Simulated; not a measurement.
# V_O (0) in a 48-atom cell of ThGeO4 (I4_1/amd), part 2 of 2

How does the lattice of ThGeO4 (I4_1/amd) respond to V_O at charge 0, and which states lie at the filling edge? The model is a cell of 48 host atoms with 1 O taken out.

Plane-wave PAW DFT, PBEsol; relaxation and single points of a defect supercell.

So far: Set-up; Relaxation, PBEsol.

### 3. Levels and charges at this geometry

Level of this step: plane-wave PAW DFT, PBEsol; single point of a neutral defect supercell on the structure relaxed with PBEsol.

Defect states can disperse in a cell of this size, so the energy is taken again at a 2×2×2 shifted mesh, on the relaxed structure. This run also reports how far each state near the gap is spread.

The sampling is now a 2×2×2 shifted mesh.

q0.point/input.yaml

```yaml
crystal:
  checkpoint: "../q0.relax.run"
  host: checkpoint
basis:
  ecutwfc: 420
  xc_grid: 2
hamiltonian:
  xc: pbesol
kpoints:
  mp_grid: { grid: [2, 2, 2], shift: [0.5, 0.5, 0.5] }
scf:
  occupations: { method: fermi_dirac, width: 0.01 }
  max_iter: 60
output:
  forces: true
  eigenvalues: true
  charged_corrections:
    epsilon: [3.93, 3.93, 4.27]
    static_epsilon: [14.55, 14.55, 13.71]
    defect_position: [0.319172, 0.501795, 0.498205]
  eigenstates: { localisation: true }
  populations: true
  band_densities: [{ bands: [v1, v1] }, { bands: [c1, c1] }]
  write_density: true
  write_potential: true
  volumetric_format: npy
checkpoint:
  read: "../q0.relax.run"
  write: "../q0.point.run"
  compress: false
  write_wavefunctions: false
  write_every: 100000
```

Launch:

```bash
> dft run input.yaml --threads 4 --pin off --max-ram 7536MiB --backend cpu --events-out ev --progress --plain --runs-dir out
```

Numbers of over 12 decimals in the logs are rounded to 6 here.

What it wrote:

```text
[...]
crystal.checkpoint: the structure is that of <dir>, a `relax` run, at its step 7: its result, under pbesol at a charge of 0 e; 47 atoms read, 0 with a starting moment; crystal.structure_sha256 for this input is
Th: projections on atomic orbitals take those of the free atom [Xe 4f14 5d10] 5f0 6s2 6p6 6d2 7s2, of charge +0.00 (hamiltonian.pseudopotentials.projection_atoms); [...]
[...]
Crystal: 47 atoms, lattice volume = 684.155 Å³
Basis set: ecut = 420 eV, 13357 PW (Γ), exchange–correlation on 144×144×144 points (8 copies of the dense FFT grid, shifted against one another)
Bands: 244, of which v1, the nominal top of the filled ones, is band 197 counted from 1 (196 counted from 0)
Symmetry: 1 space group operations
[...]
k-points: 4 of 8 (time reversal used)
[...]
SCF iter   7: F=-155915.955952 eV  HF=-155915.955952 eV  |F-HF|=2.12e-8  |Δ(HF+E_count)|=   8.44e-8  Δρ=2.60e-6  dr2=4.25e-8  ethr=2.54e-11  ⟨swp⟩=13.0  Hψ=6799  notcnv=0
SCF 1 converged in 7 iterations: F = -155915.955952 eV  dr2 = 4.25e-8
[...]
SCF converged after 7 iterations
Free energy (F): -155915.955952 eV
[...]
Internal energy: -155915.955952 eV  (E = F + TS)
E sigma→0 (E₀):  -155915.955952 eV
Fermi energy:    10.229784 eV
[...]
--- Forces (eV/Å), atoms counted from 1 ---
  atom   1  Th    -0.00101841     0.00384598     0.00001936
  atom   2  Th     0.00057170     0.00614294     0.04135860
  [... 2 atoms left out ...]
  atom   5  Th    -0.00038399     0.03657974     0.00351003
  [... 9 atoms left out ...]
  atom  15  Ge    -0.00039388    -0.06821871    -0.08972991
  [... 3 atoms left out ...]
  atom  19  O     -0.00200007     0.09229705    -0.04308176
  [... 2 atoms left out ...]
  atom  22  O     -0.02175929    -0.01506237    -0.02113954
  [... 2 atoms left out ...]
  atom  25  O      0.02269875    -0.01640027    -0.02055653
  atom  26  O     -0.01799433     0.02046871    -0.01913033
  [... 6 atoms left out ...]
  atom  33  O      0.01541411     0.01300158     0.08716802
  [... 6 atoms left out ...]
  atom  40  O     -0.00045881    -0.01327999    -0.01095909
  [... 5 atoms left out ...]
  atom  46  O     -0.01409475     0.01130482     0.08725475
  [... 1 atom left out ...]
  max |Σ_I F_I| component: 5.77e-5 eV/Å
--- Band table (eV) ---
[...]
[... further k-points left out ...]
--- Löwdin populations: 47 sites ---
  site symbol       q [e]
     0     Th     10.8203
     1     Th     10.8902
  [... 2 atoms left out ...]
     4     Th     10.8579
  [... 9 atoms left out ...]
    14     Ge     13.2022
  [... 3 atoms left out ...]
    18      O      6.5784
  [... 2 atoms left out ...]
    21      O      6.6098
  [... 2 atoms left out ...]
    24      O      6.6098
    25      O      6.6196
  [... 6 atoms left out ...]
    32      O      6.5712
  [... 6 atoms left out ...]
    39      O      6.6186
  [... 5 atoms left out ...]
    45      O      6.5712
  [... 1 atom left out ...]
  spilling = 0.003897 (of n_electrons = 394.000000)
--- Band densities, each state counted as filled ---
  window                                       electrons  max residual (eV)  cut levels
  bands: [v1, v1]                               2.000000             2.4e-9           0
  bands: [c1, c1]                               2.000000             3.5e-4           0
```

The job ended after 52 s (4 threads of Arm Neoverse V1, shared host; peak memory 3.2 GiB).

The column dr2 measures how far the density is from self-consistency, as an energy; F and HF (Harris–Foulkes) agree once it is small.

Under PBEsol at a 2×2×2 shifted mesh the largest force component on this structure is 0.09 eV/Å.

States next to the filling edge at the first k-point, on the run's own zero (eigenstates.tsv). The participation number counts the atoms that a state is spread over, of 47; bands count from 0.

```tsv
spin	band	energy (eV)	occupation	participation	largest share on	share
both	191	7.316	2.00	18.6	O32	0.11
both	192	7.351	2.00	17.8	O19	0.16
both	193	7.395	2.00	20.9	O43	0.08
both	194	7.433	2.00	18.2	O19	0.13
both	195	7.595	2.00	12.8	O33	0.15
both	196	8.633	2.00	5.3	Ge15	0.37
both	197	11.789	0.00	39.5	Ge12	0.05
both	198	12.361	0.00	13.7	Th5	0.22
both	199	12.470	0.00	21.3	Th5	0.13
both	200	12.553	0.00	18.0	Th5	0.14
both	201	12.623	0.00	11.0	Th5	0.25
```

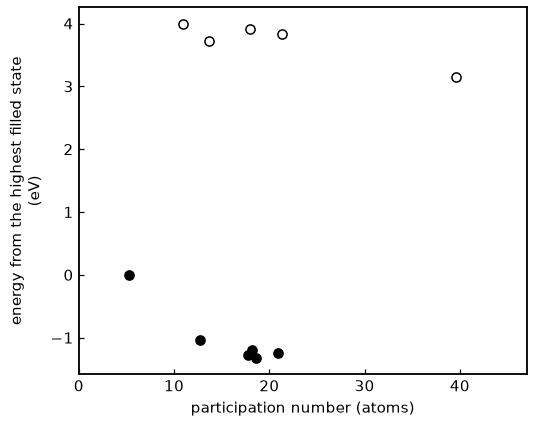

States next to the filling edge at the first k-point: energy against spread. Filled marks are occupied, open marks empty.

Under PBEsol at the first k-point of a 2×2×2 shifted mesh, the highest filled state is spread over 5 of 47 atoms, and the lowest empty one, 3.16 eV above it, is spread over 40 of 47 atoms.

Valence electrons by atom (Löwdin), nearest atoms first, with the excess over far atoms of the same element, which can also hold differences between inequivalent host sites (the log counts sites from 0):

```tsv
atom	distance from the centre (Å)	electrons	excess
Ge15	1.47	13.202	0.672
Th5	2.42	10.858	0.033
Th2	2.57	10.890	0.065
O19	2.60	6.578	-0.036
O40	2.63	6.619	0.005
O46	2.99	6.571	-0.043
O33	2.99	6.571	-0.043
O22	3.06	6.610	-0.004
```

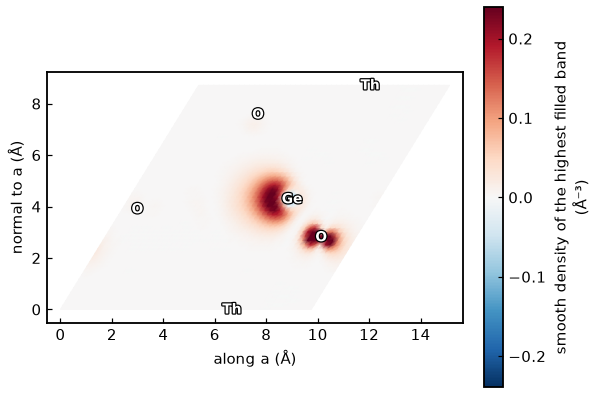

Smooth density of the highest filled band in the ac plane at fractional y = 0.502, through the centre, with atoms of Th and Ge and O within 0.45 Å of it.

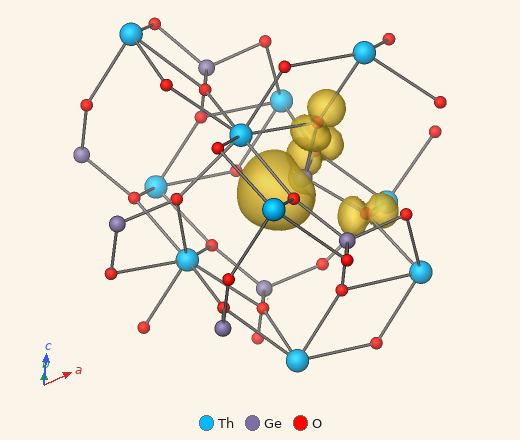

Surfaces of smooth density of the highest filled band = ±0.06 Å⁻³, which hold about 50 % of the integral of its size. The two colours are the two signs. Atoms within 5.5 Å of the centre are drawn.

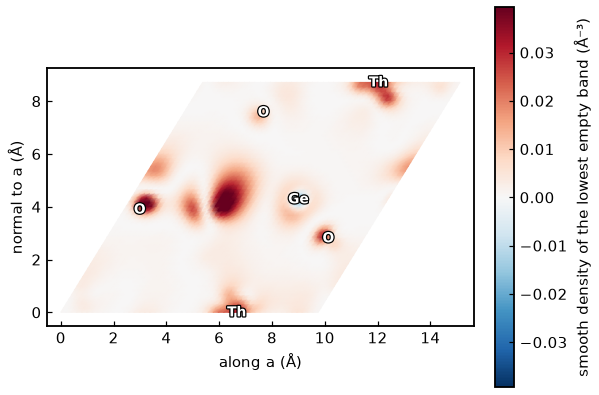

Smooth density of the lowest empty band in the ac plane at fractional y = 0.502, through the centre, with atoms of Th and Ge and O within 0.45 Å of it.

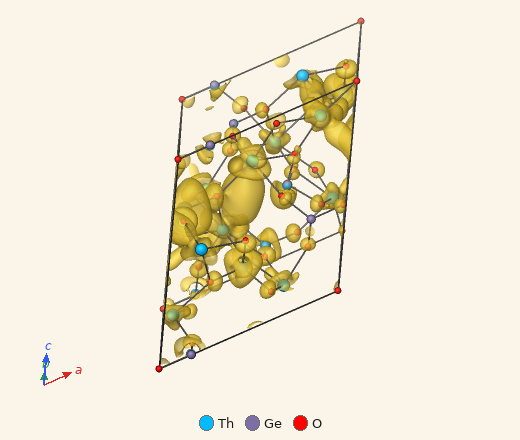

Surfaces of smooth density of the lowest empty band = ±0.0086 Å⁻³, which hold about 50 % of the integral of its size. The two colours are the two signs. Bonds to atoms that aren't drawn are left out.

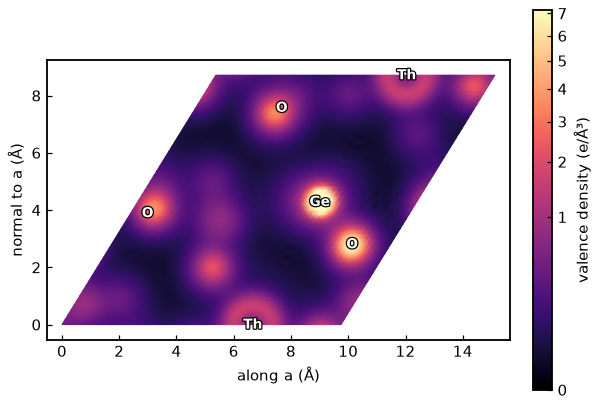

Valence density in the ac plane at fractional y = 0.502, through the centre, with atoms of Th and Ge and O within 0.45 Å of it. It is the smooth field of the valence electrons, not physical close to the nuclei. The colour scale is stretched toward low values.

### 4. Outcome

```
charge                                                                 : 0
total moment                                                           : none, the run has no spin polarisation
energy gained in the first finished relaxation of this state as set up : 1.73 eV, from the randomly displaced start
largest displacement from the ideal sites                              : 0.32 Å
atoms nearest to the centre                                            : Ge 1.47, Th 2.42, Th 2.57, O 2.60, O 2.63, O 2.99, O 2.99 Å
highest filled state at the first k-point                              : spread over 5 of 47 atoms
lowest empty state at the first k-point                                : 3.16 eV above it, spread over 40 of 47 atoms
```

What this shows: At charge 0 the cell relaxes by 1.73 eV from its start (a figure that depends in part on that start) in its first finished relaxation; after the last one (PBEsol) atoms stand up to 0.32 Å from the ideal sites; at the first k-point the highest filled state is spread over 5 of 47 atoms and the lowest empty one lies 3.16 eV above it. place-levels (PBEsol) holds charge 0 at 0 μB, and puts (+1/0) at 1.12 eV (no change of the lowest state) and (0/−1) at 3.95 eV (with band filling) above the valence top, with a gap of 3.90 eV. The energy fell by 1.729 eV from the randomly displaced start; against the sites as typed, Ge15 ends farthest off, by 0.32 Å, once the mean shift is taken out. Keep in mind: PBEsol makes the gap too small and tends to spread out bound carriers; spin–orbit coupling, which can matter with heavy atoms, is left out.

[Logs are printed without paths, hosts, clocks, repeated set-up lines and the standing remarks that a program may print on its own settings, such as how far it seeks lower states.]

[Hosts, paths, dates, database ids (printed as entryN), source tags and the programs' standing remarks are cut or masked in the printed files.]

[A defect's name tells the site on which it was built; relaxed atoms can leave that site.]

[For some hosts the program warned that the k-mesh of the response run may be too coarse for force constants and the static dielectric constant; such warnings are not shown here.]
